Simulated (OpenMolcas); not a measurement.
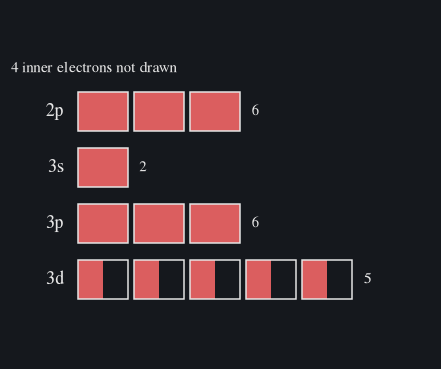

Fig. 1: The outer shells of the leading configuration of the lowest level: a box for each of the 2l + 1 orbitals, shaded by the share of the shell that is filled, with the electron count at the right.

## Multiconfigurational calculation: Co⁴⁺ (part 1 of 2)

System: Co⁴⁺, among 6 point charges of −1 e at 1.73 Å, trigonal prism (D3h), axial distortion 1.14, whose field is part of the energies.
Method: state-averaged CASSCF, active space 5 electrons in the shell 3d, basis ANO-RCC-VDZP, DKH2 scalar Hamiltonian, spin-orbit coupling by RASSI with atomic mean-field integrals (OpenMolcas).

Input:
```
&GATEWAY
Coord
1

Co 0.0 0.0 0.0
Basis=ANO-RCC-VDZP
Group=NoSym
NoMove
AngMom=0.0 0.0 0.0
AMFI
XField
6 Angstrom 0
1.433796 0.000000 0.968054 -1.000000
-0.716898 1.241704 0.968054 -1.000000
-0.716898 -1.241704 0.968054 -1.000000
1.433796 0.000000 -0.968054 -1.000000
-0.716898 1.241704 -0.968054 -1.000000
-0.716898 -1.241704 -0.968054 -1.000000
&SEWARD
&RASSCF
FileOrb=start.orb
Symmetry=1
Spin=6
nActEl=5 0 0
Inactive=9
Ras2=5
CIRoot=1 1 1
SDav=1
CIMx=300
Iter=120 100
PrWF=0.3
OrbListing=Nothing
MaxOrb=0
>>> COPY $Project.JobIph JOB001
&RASSCF
FileOrb=start.orb
Symmetry=1
Spin=4
nActEl=5 0 0
Inactive=9
Ras2=5
CIRoot=24 24 1
SDav=24
CIMx=300
Iter=120 100
PrWF=0.3
OrbListing=Nothing
MaxOrb=0
>>> COPY $Project.JobIph JOB002
&RASSCF
FileOrb=start.orb
Symmetry=1
Spin=2
nActEl=5 0 0
Inactive=9
Ras2=5
CIRoot=75 75 1
SDav=75
CIMx=300
Iter=120 100
PrWF=0.3
OrbListing=Nothing
MaxOrb=0
>>> COPY $Project.JobIph JOB003
&RASSI
NrOfJobIphs=3 1 24 75
1
1 2 3 4 5 6 7 8 9 10 11 12 13 14 15 16 17 18 19 20 21 22 23 24
1 2 3 4 5 6 7 8 9 10 11 12 13 14 15 16 17 18 19 20 21 22 23 24 25 26 27
28 29 30 31 32 33 34 35 36 37 38 39 40 41 42 43 44 45 46 47 48 49 50 51
52 53 54 55 56 57 58 59 60 61 62 63 64 65 66 67 68 69 70 71 72 73 74 75
IphNames
JOB001
JOB002
JOB003
EJob
SpinOrbit
DIPRint=1.0
SOCoupling=1000.0
Subsets=2
Property=9
'ANGMOM' 1 'ANGMOM' 2 'ANGMOM' 3 'MLTPL  1' 1 'MLTPL  1' 2 'MLTPL  1' 3
'AMFI' 1 'AMFI' 2 'AMFI' 3
SOProperty=3
'ANGMOM' 1 'ANGMOM' 2 'ANGMOM' 3
```

The file start.orb holds starting orbitals from an earlier step. A driver script formed the levels outside the program, from RASSI's spin-orbit matrix and the active-space energies, averaged over the components of each term or state.

Hardware: 1 thread of Intel Xeon (Sapphire Rapids), 10 GiB of memory available, shared host.

Command:
```bash
OMP_NUM_THREADS=1 MOLCAS_MEM=1689 MOLCAS_PROJECT=a pymolcas a.inp > a.log  # once for each step of the input, in one work folder
```

Output (extracts):
```
--- SEWARD ---
Basis set label: CO.ANO-RCC...5S4P2D1F.

      Electronic valence basis set:
      ------------------
      Associated Effective Charge  27.000000 au
      Associated Actual Charge     27.000000 au
      Nuclear Model: Point charge

      Shell  nPrim  nBasis  Cartesian Spherical Contaminant
         s      21       5        X
         p      15       4        X
         d      10       2                 X
         f       6       1                 X
                  Relativistic Douglas-Kroll-Hess integrals:
                    - DKH order of Hamiltonian: 2
                    - DKH order of Properties : 0
                  Atomic mean-field integrals
--- RASSCF ---
Wave function specifications:
      -----------------------------

      Number of closed shell electrons          18
      Number of electrons in active shells       5
      Max number of holes in RAS1 space          0
      Max nr of electrons in RAS3 space          0
      Number of inactive orbitals                9
      Number of active orbitals                  5
      Number of secondary orbitals              20
      Spin quantum number                      2.5
      State symmetry                             1
Orbital specifications:
      -----------------------

      Symmetry species                           1
                                                 a
      Frozen orbitals                            0
      Inactive orbitals                          9
      Active orbitals                            5
      RAS1 orbitals                              0
      RAS2 orbitals                              5
      RAS3 orbitals                              0
      Secondary orbitals                        20
      Deleted orbitals                           0
      Number of basis functions                 34
      Number of CSFs                             1
      Number of root(s) required                 1
      Iter CI   SX   CI       RASSCF       Energy    max ROT     max BLB   max BLB  Level Ln srch  Step   QN
          iter iter root      energy       change     param      element    value   shift minimum  type update
 Nr of preliminary CI iterations:   1
      Total energies have been shifted. Add                -1000.00 au
        1   1    7    1  -394.61670580    0.00E+00  -2.21E-01*   8  21 1 -7.20E-01*  0.00   0.00    SX    NO
        2   1    6    1  -395.34744763   -7.31E-01* -2.78E-02    9  22 1  3.23E-01*  0.00   0.00    SX    NO
        3   1    6    1  -395.37275630   -2.53E-02* -2.55E-02    8  21 1 -5.62E-02*  0.00   0.00    SX    NO
        4   1    6    1  -395.37614820   -3.39E-03* -1.20E-02    9  22 1  4.12E-02*  0.00   0.00    SX    NO
        5   1    5    1  -395.37699401   -8.46E-04* -4.22E-03    8  21 1 -2.03E-02*  0.00   0.65    QN   YES
        6   1    4    1  -395.37733339   -3.39E-04* -1.35E-04   12  25 1  3.45E-04*  0.00   1.03    QN   YES
        7   1    3    1  -395.37733363   -2.45E-07*  8.35E-06    7  14 1  2.36E-05   0.00   1.01    QN   YES
        8   1    3    1  -395.37733363   -7.54E-10   3.57E-06    7  14 1  7.26E-06   0.00   1.28    QN   YES
      Convergence after  8 iterations
        9   1    3    1  -395.37733363   -5.41E-11   3.57E-06   12  16 1  1.44E-06   0.00   1.28    QN   YES
      Natural orbitals and occupation numbers for root  1
      sym 1:   1.000000   1.000000   1.000000   1.000000   1.000000
::    RASSCF root number  1 Total energy:  -1395.37733363
--- RASSCF ---
Wave function specifications:
      -----------------------------

      Number of closed shell electrons          18
      Number of electrons in active shells       5
      Max number of holes in RAS1 space          0
      Max nr of electrons in RAS3 space          0
      Number of inactive orbitals                9
      Number of active orbitals                  5
      Number of secondary orbitals              20
      Spin quantum number                      1.5
      State symmetry                             1
Orbital specifications:
      -----------------------

      Symmetry species                           1
                                                 a
      Frozen orbitals                            0
      Inactive orbitals                          9
      Active orbitals                            5
      RAS1 orbitals                              0
      RAS2 orbitals                              5
      RAS3 orbitals                              0
      Secondary orbitals                        20
      Deleted orbitals                           0
      Number of basis functions                 34
      Number of CSFs                            24
      Number of root(s) required                24
      Iter CI   SX   CI       RASSCF       Energy    max ROT     max BLB   max BLB  Level Ln srch  Step   QN
          iter iter root      energy       change     param      element    value   shift minimum  type update
 Nr of preliminary CI iterations:   1
      Total energies have been shifted. Add                -1000.00 au
        1   1    5    0  -395.13222246    0.00E+00   1.41E-02   10  23 1 -2.53E-02*  0.00   0.00    SX    NO
        2   1    5    0  -395.13334779   -1.13E-03* -5.01E-03    9  21 1 -2.07E-02*  0.00   0.00    SX    NO
        3   1    5    0  -395.13352231   -1.75E-04* -2.90E-03    9  21 1  8.78E-03*  0.00   0.00    SX    NO
        4   1    5    0  -395.13356864   -4.63E-05* -1.50E-03    9  21 1 -4.86E-03*  0.00   0.00    SX    NO
        5   1    5    0  -395.13358159   -1.29E-05* -5.19E-04    9  21 1  2.54E-03*  0.00   0.65    QN   YES
        6   1    3    0  -395.13358656   -4.98E-06*  9.19E-07    9  21 1  3.70E-06   0.00   1.00    QN   YES
        7   1    2    0  -395.13358656   -1.41E-11  -1.12E-07    9  10 1  2.77E-07   0.00   1.02    QN   YES
      Convergence after  7 iterations
        8   1    2    0  -395.13358656   -1.36E-12  -1.12E-07    8  14 1 -5.27E-08   0.00   1.02    QN   YES
      Natural orbitals and occupation numbers for root  1
      sym 1:   0.999088   0.968226   1.311762   0.689150   1.031774
      Natural orbitals and occupation numbers for root  2
      sym 1:   1.031774   0.689150   1.311762   0.968226   0.999088
      Natural orbitals and occupation numbers for root  3
      sym 1:   1.000000   1.000000   1.000000   1.000000   1.000000
::    RASSCF root number  1 Total energy:  -1395.18603057
::    RASSCF root number  2 Total energy:  -1395.18603057
::    RASSCF root number  3 Total energy:  -1395.18505197
::    RASSCF root number  4 Total energy:  -1395.18492376
::    RASSCF root number  5 Total energy:  -1395.18492376
::    RASSCF root number  6 Total energy:  -1395.18483292
::    RASSCF root number  7 Total energy:  -1395.18483292
::    RASSCF root number  8 Total energy:  -1395.18469401
::    RASSCF root number  9 Total energy:  -1395.18468877
::    RASSCF root number 10 Total energy:  -1395.15487821
::    RASSCF root number 11 Total energy:  -1395.15416486
::    RASSCF root number 12 Total energy:  -1395.15416486
::    RASSCF root number 13 Total energy:  -1395.13868540
::    RASSCF root number 14 Total energy:  -1395.13868540
::    RASSCF root number 15 Total energy:  -1395.13836197
::    RASSCF root number 16 Total energy:  -1395.13801646
::    RASSCF root number 17 Total energy:  -1395.13801646
::    RASSCF root number 18 Total energy:  -1395.05556323
::    RASSCF root number 19 Total energy:  -1395.05556323
::    RASSCF root number 20 Total energy:  -1395.05489332
::    RASSCF root number 21 Total energy:  -1395.05489332
::    RASSCF root number 22 Total energy:  -1395.05480840
::    RASSCF root number 23 Total energy:  -1395.05480189
::    RASSCF root number 24 Total energy:  -1395.05457120
--- RASSCF ---
Wave function specifications:
      -----------------------------

      Number of closed shell electrons          18
      Number of electrons in active shells       5
      Max number of holes in RAS1 space          0
      Max nr of electrons in RAS3 space          0
      Number of inactive orbitals                9
      Number of active orbitals                  5
      Number of secondary orbitals              20
      Spin quantum number                      0.5
      State symmetry                             1
Orbital specifications:
      -----------------------

      Symmetry species                           1
                                                 a
      Frozen orbitals                            0
      Inactive orbitals                          9
      Active orbitals                            5
      RAS1 orbitals                              0
      RAS2 orbitals                              5
      RAS3 orbitals                              0
      Secondary orbitals                        20
      Deleted orbitals                           0
      Number of basis functions                 34
      Number of CSFs                            75
      Number of root(s) required                75
      Iter CI   SX   CI       RASSCF       Energy    max ROT     max BLB   max BLB  Level Ln srch  Step   QN
          iter iter root      energy       change     param      element    value   shift minimum  type update
 Nr of preliminary CI iterations:   1
      Total energies have been shifted. Add                -1000.00 au
        1   1    5    0  -394.98816298    0.00E+00  -8.03E-03   11  24 1 -1.51E-02*  0.00   0.00    SX    NO
        2   1    5    0  -394.98857699   -4.14E-04*  2.79E-03    9  21 1 -1.26E-02*  0.00   0.00    SX    NO
        3   1    5    0  -394.98864020   -6.32E-05*  1.62E-03    8  20 1  5.28E-03*  0.00   0.00    SX    NO
        4   1    5    0  -394.98865694   -1.67E-05*  8.38E-04    9  21 1 -2.93E-03*  0.00   0.00    SX    NO
        5   1    5    0  -394.98866158   -4.64E-06* -2.90E-04    8  20 1  1.53E-03*  0.00   0.66    QN   YES
        6   1    2    0  -394.98866335   -1.77E-06* -4.06E-07   11  24 1 -1.06E-06   0.00   1.00    QN   YES
        7   1    2    0  -394.98866335   -2.05E-12  -4.34E-08    7  22 1 -1.02E-07   0.00   1.06    QN   YES
      Convergence after  7 iterations
        8   1    2    0  -394.98866335   -6.82E-13  -4.34E-08    7  22 1 -8.18E-09   0.00   1.06    QN   YES
      Natural orbitals and occupation numbers for root  1
      sym 1:   0.999956   0.889571   1.220858   0.889570   1.000044
      Natural orbitals and occupation numbers for root  2
      sym 1:   1.000044   0.889570   1.220858   0.889571   0.999956
      Natural orbitals and occupation numbers for root  3
      sym 1:   1.083202   0.872292   1.176821   0.873391   0.994293
::    RASSCF root number  1 Total energy:  -1395.10404915
::    RASSCF root number  2 Total energy:  -1395.10404915
::    RASSCF root number  3 Total energy:  -1395.10384323
::    RASSCF root number  4 Total energy:  -1395.10384323
::    RASSCF root number  5 Total energy:  -1395.10374041
::    RASSCF root number  6 Total energy:  -1395.10372470
::    RASSCF root number  7 Total energy:  -1395.10340642
::    RASSCF root number  8 Total energy:  -1395.10340642
::    RASSCF root number  9 Total energy:  -1395.10339812
::    RASSCF root number 10 Total energy:  -1395.10339812
::    RASSCF root number 11 Total energy:  -1395.10311054
::    RASSCF root number 12 Total energy:  -1395.10297348
::    RASSCF root number 13 Total energy:  -1395.10297348
::    RASSCF root number 14 Total energy:  -1395.06909200
::    RASSCF root number 15 Total energy:  -1395.06909200
::    RASSCF root number 16 Total energy:  -1395.06711432
::    RASSCF root number 17 Total energy:  -1395.06711432
::    RASSCF root number 18 Total energy:  -1395.06575907
::    RASSCF root number 19 Total energy:  -1395.06057986
::    RASSCF root number 20 Total energy:  -1395.06041962
::    RASSCF root number 21 Total energy:  -1395.06039181
::    RASSCF root number 22 Total energy:  -1395.05945025
::    RASSCF root number 23 Total energy:  -1395.05945025
::    RASSCF root number 24 Total energy:  -1395.05789562
::    RASSCF root number 25 Total energy:  -1395.05789562
::    RASSCF root number 26 Total energy:  -1395.04134630
::    RASSCF root number 27 Total energy:  -1395.04134630
::    RASSCF root number 28 Total energy:  -1395.04087878
::    RASSCF root number 29 Total energy:  -1395.04038957
::    RASSCF root number 30 Total energy:  -1395.04037862
```

(Continued in part 2.) Outcome of the run: converged.

Run time: the OpenMolcas run behind this took 34 s of wall time on one thread of Intel Xeon Platinum 8488C (Sapphire Rapids). The machine was shared, so the time is rough.
